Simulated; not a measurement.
Run report: MgO (charge +4), single-point calculation

- system: MgO (2 atoms in the cell, total charge +4)
- method: DFT, PBE, plane waves, PAW, PAW set soft_1, no spin polarisation

The structure derives from an entry of the Crystallography Open Database. Some settings of this run were made unusual or wrong on purpose.

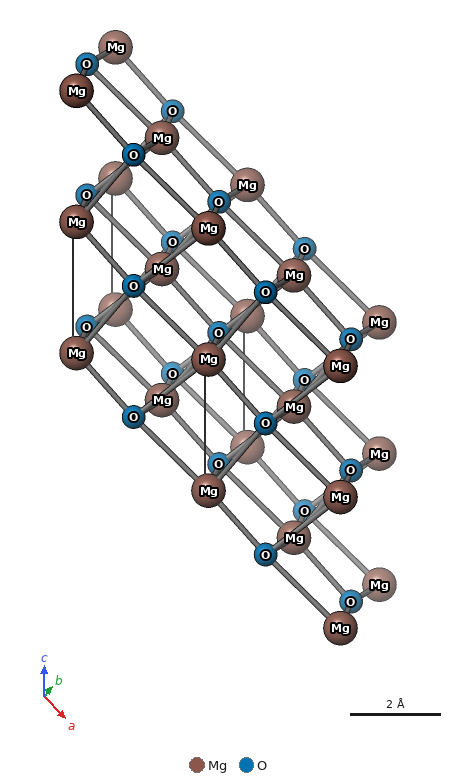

**Figure 1.** The structure (ball-and-stick view of the cell 2 times as large as that of the calculation, set on its symmetry axes, repeated 2 × 1 × 2, seen slightly off an axis). Near neighbours in the crystal (not all of them lie inside the picture): Mg has 6 O at 1.91 to 2.34 Å; O has 6 Mg at 1.91 to 2.34 Å.

Input:
```yaml
crystal:
  lattice:
    - [0.0, 2.1272186771, 2.1272186771]
    - [2.1272186771, 0.0, 2.1272186771]
    - [2.1272186771, 2.1272186771, 0.0]
  atoms:
    - { symbol: Mg, position: [-0.0133061842, 0.0133061842, 0.0266123684] }
    - { symbol: O, position: [0.5202141888, 0.4797858112, 0.4595716224] }
basis:
  ecutwfc: 520.0
kpoints:
  mp_grid: { grid: [10, 10, 10] }
hamiltonian:
  xc: pbe
  pseudopotentials: { kind: paw, paw: { folder: soft_1 } }
scf:
  occupations: { method: gaussian, width: 0.05 }
  max_iter: 60
output:
  forces: true
  eigenvalues: true
  stress: true
total_charge: 4
```

Run on 1 thread of AMD EPYC (Zen 5), 64 GiB of memory available, shared host.

Run as:
```bash
dft run input.yaml --threads 1 --pin off --max-ram 2048MiB --backend cpu --events-out ev --progress --plain --runs-dir out
```

Output:
```
Engine: dft, x86_64-unknown-linux-gnu
Pseudopotentials: kind: paw
Pseudopotential: Mg, paw, valence charge 10, recommended cutoff 420 eV (normal), [file]
Pseudopotential: O, paw, valence charge 6, recommended cutoff 420 eV (normal), [file]
Functional definition: PBE
  parameter kappa = 0.804
  parameter beta = 0.06672455060314922
  exchange = pbe_x(kappa = kappa, mu = beta*pi^2/3)
  correlation = pbe_c(beta = beta)
Crystal: 2 atoms, lattice volume = 19.252 Å³
Basis set: ecut = 520 eV, 531 PW (Γ), exchange–correlation on 48×48×48 points (8 copies of the dense FFT grid, shifted against one another)
Bands: 10, of which v1, the nominal top of the filled ones, is band 6 counted from 1 (5 counted from 0)
Symmetry: 2 space group operations
Space group: Cm (ITA 8), of the structure as read, at distance tolerance 2.7e-5 Å
k-points: 282 of 1000 (time reversal used)
Non-local potential: Mg, projectors of the file, l = 0: 3, l = 1: 2, l = 2: 1
Non-local potential: O, projectors of the file, l = 0: 2, l = 1: 2, l = 2: 1
PAW form: soft (Blöchl's): semilocal exchange-correlation on the pseudo side does not see the compensation charge
PAW one-centre angular grid: Mg, 110 points (default); XC on 64 Gauss nodes
PAW one-centre angular grid: O, 110 points (default); XC on 64 Gauss nodes
Initial density: superposition of atomic densities (chi_scale 0.1, normalization cell, long waves kept (reshape's long-wave potential 0.00 eV rms))
Initial wavefunctions: pseudopotential atomic-orbital guess
Functional: x = pbe(κ = 0.804, μ = 0.2195149727645171), c = pbe(β = 0.06672455060314922)
SCF iter   1: F=—  HF=-2546.141572 eV  |F-HF|=—  |Δ(HF+E_count)|=         —  Δρ=7.07e-1  dr2=6.10e1  ethr=3.10e-3  ⟨swp⟩=5.7  Hψ=20561  notcnv=0
preconditioner: auto → none  [metal: Δε(μ)=0.003 eV  Ē_g=15.223 eV  σ=0.050 eV  W_gap=0.03  n_scr=0 (ndim 8)  ℏωp=16.9 eV  f_vac=0.000  D(μ)=1.91/eV (n_scr^D=26)]
SCF iter   2: F=—  HF=-2506.283080 eV  |F-HF|=—  |Δ(HF+E_count)|=    3.99e1  Δρ=2.90e-1  dr2=1.05e1  ethr=3.10e-3  ⟨swp⟩=4.6  Hψ=11322  notcnv=0  defer=15
SCF iter   3: F=—  HF=-2504.898670 eV  |F-HF|=—  |Δ(HF+E_count)|=    1.38e0  Δρ=3.66e-2  dr2=8.79e-2  ethr=3.10e-3  ⟨swp⟩=4.9  Hψ=9412  notcnv=0  defer=15
SCF iter   4: F=—  HF=-2504.852382 eV  |F-HF|=—  |Δ(HF+E_count)|=   4.63e-2  Δρ=4.32e-2  dr2=9.15e-2  ethr=7.32e-4  ⟨swp⟩=3.4  Hψ=7253  notcnv=0  defer=15
SCF iter   5: F=—  HF=-2504.840517 eV  |F-HF|=—  |Δ(HF+E_count)|=   1.19e-2  Δρ=1.69e-2  dr2=1.31e-2  ethr=7.32e-4  ⟨swp⟩=2.2  Hψ=4431  notcnv=0  defer=6
SCF iter   6: F=—  HF=-2504.838916 eV  |F-HF|=—  |Δ(HF+E_count)|=   1.60e-3  Δρ=1.64e-3  dr2=1.28e-4  ethr=1.09e-4  ⟨swp⟩=1.9  Hψ=3263  notcnv=0  defer=6
SCF iter   7: F=—  HF=-2504.839068 eV  |F-HF|=—  |Δ(HF+E_count)|=   1.52e-4  Δρ=1.04e-3  dr2=4.91e-5  ethr=1.07e-6  ⟨swp⟩=2.1  Hψ=3960  notcnv=0  defer=6
SCF iter   8: F=—  HF=-2504.839032 eV  |F-HF|=—  |Δ(HF+E_count)|=   3.57e-5  Δρ=1.77e-4  dr2=1.77e-6  ethr=4.09e-7  ⟨swp⟩=1.0  Hψ=2814  notcnv=0  defer=6
SCF iter   9: F=-2504.839030 eV  HF=-2504.839030 eV  |F-HF|=3.98e-9  |Δ(HF+E_count)|=   2.08e-6  Δρ=2.19e-5  dr2=2.12e-8  ethr=8.33e-10  ⟨swp⟩=5.9  Hψ=18370  notcnv=0
SCF 1 converged in 9 iterations: F = -2504.839030 eV  dr2 = 2.12e-8
  greatest PAW one-centre occupation: 1.000 electrons in one spin orbital (limit 2), on the Mg atom at site 0 (counted from 0), in its partial waves of l = 0
SCF converged after 9 iterations
Free energy (F): -2504.839030 eV
Harris-Foulkes:  -2504.839030 eV  (|F-HF|=3.98e-9)
Internal energy: -2504.833091 eV  (E = F + TS)
E sigma→0 (E₀):  -2504.836061 eV
Entropy (-TS):   -0.005939 eV (-2.969 meV/atom)
Fermi energy:    -4.365353 eV
--- Per-component energies (eV) ---
  E_band       = -319.821738
  E_kinetic    = 176.082080
  E_local      = -1682.765684  (includes V_loc(G=0)·N_el)
  E_nonlocal   = 234.431880
  E_hartree    = 553.717779
  E_xc         = -61.920259
  E_vxc        = -77.991867  (∫ρ·V_xc dr)
  E_paw        = -452.728034  (= ΣΔE_a)
  E_vpaw       = -77.011377  (= ΣTr[D̂ρ^β])
  E_aug_tail   = 0.000078  (compensation charges beyond the density's cutoff)
  E_ewald      = -1271.650931
  E_smearing   = -0.005939  (= −TS)
  E_closure    = 0.000000  (closes the sum)
  E_deformation_potential = 70.951214  (in the stress; not in F)
  Σ components = -2504.839030   (vs F -2504.839030, Δ=0.00e0)
--- Forces (eV/Å), atoms counted from 1 ---
  atom   1  Mg    -3.21388346    -0.89797590     0.00000000
  atom   2  O      3.21384742     0.89798544     0.00000000
  max |Σ_I F_I| component: 3.60e-5 eV/Å
--- Stress (GPa, compression-positive) ---
      227.763761      -5.049187       0.000000
       -5.049180     211.696299       0.000000
        0.000000       0.000000     209.828042
  P = ⅓ Tr σ = 216.4294 GPa (2164.294 kbar)
--- Band table (eV; the first three rows and the last of 282) ---
  k-point 0: bands = ["-58.8759", "-25.7869", "-25.7104", "-25.7056", "-19.4840", "-3.9737", "-3.9390", "-3.9370", "14.0314", "27.2116"]
  k-point 1: bands = ["-58.8751", "-25.7916", "-25.7195", "-25.7071", "-19.4456", "-4.0331", "-3.9775", "-3.9514", "14.2827", "26.1769"]
  k-point 2: bands = ["-58.8729", "-25.8095", "-25.7395", "-25.7089", "-19.3450", "-4.2486", "-4.0166", "-3.9876", "14.9966", "24.1642"]
  k-point 281: bands = ["-58.8642", "-25.8240", "-25.7819", "-25.7410", "-19.1242", "-4.6407", "-4.2170", "-4.1976", "20.0296", "20.7708"]
```

Outcome:

```json
{"quantity": "outcome", "value": "converged"}
{"quantity": "space group (tolerance 0.01 Å)", "value": "Cm (8)"}
{"quantity": "electrons treated", "value": "12"}
{"quantity": "free energy", "value": "−2504.8390 eV"}
{"quantity": "Fermi energy", "value": "−4.365 eV"}
{"quantity": "gap on the k-point mesh", "value": "none (metallic)"}
{"quantity": "pressure", "value": "216.43 GPa"}
{"quantity": "largest force (length of the vector)", "value": "3.337 eV/Å"}
{"quantity": "wall time", "value": "3.2 s"}
{"quantity": "peak memory", "value": "0.43 GiB"}
```

The input was spoiled on purpose: a charge that the system can't hold (`total_charge`). The cell cannot bind or give up so many electrons; the background charge dominates. The program still converged, but the numbers can't be taken as results for the intended system.
